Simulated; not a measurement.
# CH₅B₂FO: a few dozen steps of dynamics

Aim: follow CH₅B₂FO for 30 steps at constant energy (300 K) and see how far bonds stretch and how energy moves between motion and potential.

Method: revPBE/6-31G* with D3(BJ) dispersion; program: unnamed code, Gaussian basis.

**1. The geometry**

An earlier PBE0-D4 in a triple-zeta def2 set relaxation fixed the geometry.

SMILES `BCB(O)F`, 10 atoms, charge 0, spin multiplicity 1.

Atoms are counted from 1 here; the program's logs count them from 0.

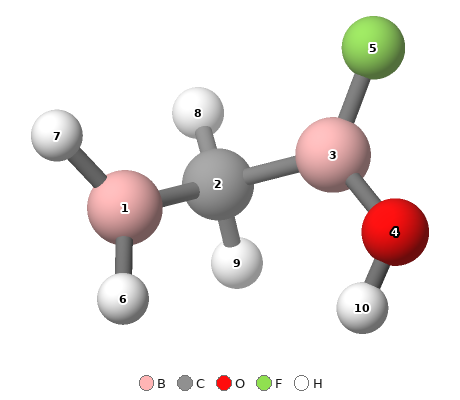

The structure; boron pink, carbon grey, oxygen red, fluorine green, hydrogen white; atoms are numbered from 1 in the order of the file.

**2. Dynamics**

The input, in.yaml:

```yaml
crystal:
  periodic: [false, false, false]
  atoms:
    - {symbol: B, position_ang: [-1.280416, 0.429971, -0.359832]}
    - {symbol: C, position_ang: [-0.049317, -0.451635, -0.663306]}
    - {symbol: B, position_ang: [1.127189, 0.089329, 0.247315]}
    - {symbol: O, position_ang: [1.178927, -0.044194, 1.592030]}
    - {symbol: F, position_ang: [2.145759, 0.735013, -0.307933]}
    - {symbol: H, position_ang: [-1.918600, 0.244164, 0.639662]}
    - {symbol: H, position_ang: [-1.588257, 1.343518, -1.067828]}
    - {symbol: H, position_ang: [0.275980, -0.425225, -1.703696]}
    - {symbol: H, position_ang: [-0.222327, -1.484644, -0.338334]}
    - {symbol: H, position_ang: [0.414162, -0.487497, 1.964823]}
basis:
  gaussian: {orbitals: "6-31G*"}
hamiltonian: {xc: {name: revPBE}, dispersion: d3bj}
md: {timestep: 0.5 fs, n_steps: 30, ensemble: nve, temperature: 300, initial_velocities: maxwell_boltzmann, seed: 46}
```

Command:

```console
dft run in.yaml --threads 2 --pin off --events-out ev --progress --plain --max-ram 4352MiB
```

The program printed, cut to the lines that bear on the results:

```text
Functional definition: revPBE
  name "revPBE"
  cite "Zhang & Yang, Phys. Rev. Lett. 80, 890 (1998) doi:10.1103/PhysRevLett.80.890"
  cite "Perdew, Burke & Ernzerhof, Phys. Rev. Lett. 77, 3865 (1996) doi:10.1103/PhysRevLett.77.3865"
[...]
936 factors; their error is unknown
[...]
mean field -7234.96053451 eV, -265.8798956109 hartree, gradient 3.2e-5 eV, S^2 0.000000; 0 other end points of the search recorded, 0 dependent functions left out
[...]
reference -7234.96056434 eV, -265.8798967069 hartree; 19, 19 occupied and 66, 66 virtual orbitals, 936 factors
md step     0: t =     0.00 fs  T =   300.0 K  F+E_penalty+E_count = -7235.38496562 eV  E_kin = 0.310224 eV  conserved = -7235.07474163 eV  (28 SCF iters)
[...]
md step     7: t =     3.50 fs  T =   203.1 K  F+E_penalty+E_count = -7235.28409415 eV  E_kin = 0.209983 eV  conserved = -7235.07411075 eV  (32 SCF iters)
[...]
md step    14: t =     7.00 fs  T =   115.5 K  F+E_penalty+E_count = -7235.19263734 eV  E_kin = 0.119476 eV  conserved = -7235.07316133 eV  (32 SCF iters)
[...]
md step    21: t =    10.50 fs  T =   172.3 K  F+E_penalty+E_count = -7235.25183750 eV  E_kin = 0.178217 eV  conserved = -7235.07362043 eV  (32 SCF iters)
[...]
md step    28: t =    14.00 fs  T =   173.8 K  F+E_penalty+E_count = -7235.25299601 eV  E_kin = 0.179701 eV  conserved = -7235.07329519 eV  (32 SCF iters)
[...]
md step    29: t =    14.50 fs  T =   173.9 K  F+E_penalty+E_count = -7235.25324278 eV  E_kin = 0.179852 eV  conserved = -7235.07339097 eV  (31 SCF iters)
[...]
md step    30: t =    15.00 fs  T =   178.6 K  F+E_penalty+E_count = -7235.25826901 eV  E_kin = 0.184681 eV  conserved = -7235.07358784 eV  (29 SCF iters)
Total energy: -7235.25829860 eV, -265.8908382392 hartree
Atom 0 at    -1.321485     0.452979    -0.380353 Å, force     0.944421    -0.318932    -0.325746 eV/Å
Atom 1 at    -0.085413    -0.502600    -0.642385 Å, force     0.352430     1.207801    -0.751543 eV/Å
Atom 2 at     1.147566     0.053773     0.234132 Å, force     0.336567     0.765112     0.683475 eV/Å
Atom 3 at     1.202890    -0.063359     1.627701 Å, force    -1.548318    -0.568034    -0.570403 eV/Å
Atom 4 at     2.168551     0.781776    -0.317287 Å, force    -0.684687    -0.692667     0.190394 eV/Å
Atom 5 at    -2.033984     0.413577     0.560425 Å, force    -0.341739    -0.299266     0.603445 eV/Å
Atom 6 at    -1.487824     1.351054    -1.139799 Å, force    -0.110748     0.374146    -0.301259 eV/Å
Atom 7 at     0.232473    -0.410927    -1.707533 Å, force    -0.113141    -0.135293     0.312590 eV/Å
Atom 8 at    -0.215550    -1.547445    -0.404571 Å, force    -0.257719    -0.792307     0.401661 eV/Å
Atom 9 at     0.307943    -0.451274     1.908407 Å, force     1.422935     0.459439    -0.242614 eV/Å
Dipole moment:    -0.335258    -0.343917     0.010754 e Å
```

Wall time 24 s (2 threads of INTEL XEON PLATINUM 8581C at 2.30GHz, shared host).

**3. Frames and traces**

One row in 2; energies are counted from the first frame:

| time (fs) | T (K) | potential (meV) | conserved (meV) | C2–H9 (Å) |
| --- | --- | --- | --- | --- |
| 0.0 | 300 | 0.0 | 0.00 | 1.097 |
| 1.0 | 243 | 60.0 | 1.24 | 1.070 |
| 2.0 | 197 | 108.4 | 1.92 | 1.056 |
| 3.0 | 197 | 107.3 | 1.08 | 1.062 |
| 4.0 | 203 | 100.5 | 0.44 | 1.084 |
| 5.0 | 178 | 126.7 | 0.81 | 1.114 |
| 6.0 | 138 | 168.9 | 1.43 | 1.143 |
| 7.0 | 116 | 192.3 | 1.58 | 1.161 |
| 8.0 | 120 | 187.6 | 1.27 | 1.166 |
| 9.0 | 136 | 170.6 | 1.13 | 1.154 |
| 10.0 | 158 | 148.4 | 1.26 | 1.130 |
| 11.0 | 188 | 117.0 | 0.80 | 1.099 |
| 12.0 | 204 | 100.1 | 0.43 | 1.071 |
| 13.0 | 189 | 115.4 | 1.03 | 1.055 |
| 14.0 | 174 | 132.0 | 1.45 | 1.058 |
| 15.0 | 179 | 126.7 | 1.15 | 1.079 |

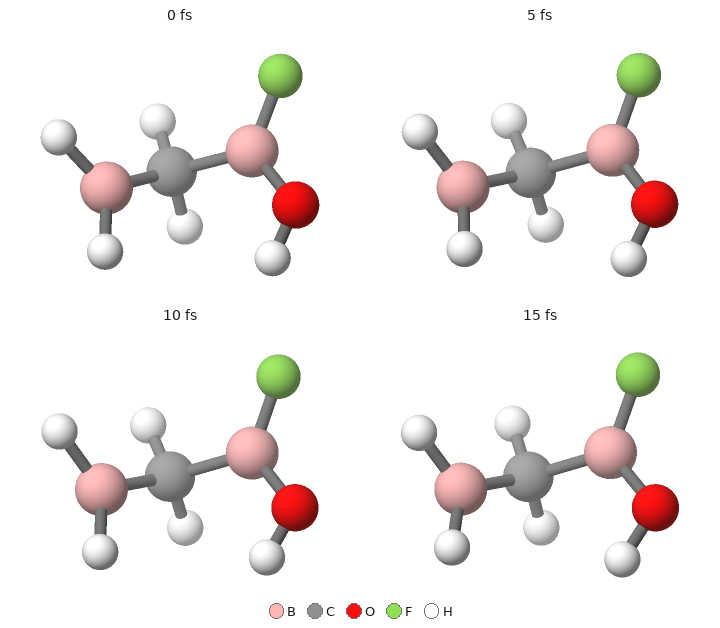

Four frames; sticks are those of the first frame.

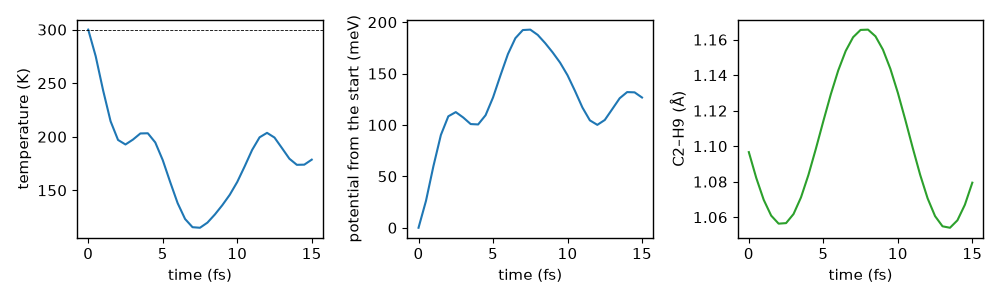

Temperature (the set value dashed), potential energy and the bond that swings most.

Positions (Å) and forces (eV/Å) at 15.0 fs:

```xyz
10

B    -1.321    0.453   -0.380    0.944   -0.319   -0.326
C    -0.085   -0.503   -0.642    0.352    1.208   -0.752
B     1.148    0.054    0.234    0.337    0.765    0.683
O     1.203   -0.063    1.628   -1.548   -0.568   -0.570
F     2.169    0.782   -0.317   -0.685   -0.693    0.190
H    -2.034    0.414    0.560   -0.342   -0.299    0.603
H    -1.488    1.351   -1.140   -0.111    0.374   -0.301
H     0.232   -0.411   -1.708   -0.113   -0.135    0.313
H    -0.216   -1.547   -0.405   -0.258   -0.792    0.402
H     0.308   -0.451    1.908    1.423    0.459   -0.243
```

**4. What came out**

| quantity | value |
| --- | --- |
| length | 30 steps of 0.5 fs |
| temperature, first and last frame | 300, 179 K |
| temperature, second half | mean 166 K, from 115 to 204 K |
| swing of the potential | 193 meV |
| largest change of the conserved energy | 1.92 meV |
| range of C2–H9 | 1.054 to 1.166 Å |

The temperature starts at 300 K and ranges from 115 to 300 K; in so small a system it swings widely. The conserved energy moves by 1.92 meV, 1.0 % of the potential's swing, so the step is short enough for this stretch. C2–H9 swings most, by 0.11 Å; no bond breaks. A run of 15 fs gives no averages.

Hardware used: 2 threads of Intel Xeon Platinum 8581C. The machine was shared, and the program was a development build.
